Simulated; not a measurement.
# GdCl₃: which moments are parallel?

GdCl₃ (space group P6₃/m, No. 176). Collinear spins, PBE+U. Arrows show the moments; their direction in space is only a way to draw them. Other atoms are drawn small. Thin lines mark a cell that repeats in the calculation.

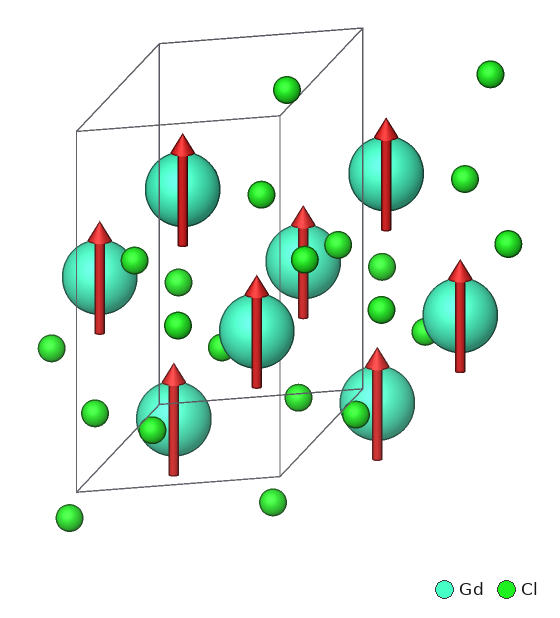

The Gd atoms carry 6.97 μB each, as the program attributes them to the atoms. All Gd moments point the same way: the order is ferromagnetic. One run doesn't tell whether another order has a lower energy.

Measured cost: 5.5 s on 8 threads of Arm Neoverse V2, shared host (SCF, PBE+U, spin-polarised, GdCl3, 8 atoms, k-mesh 5×5×7, cutoff 420 eV).
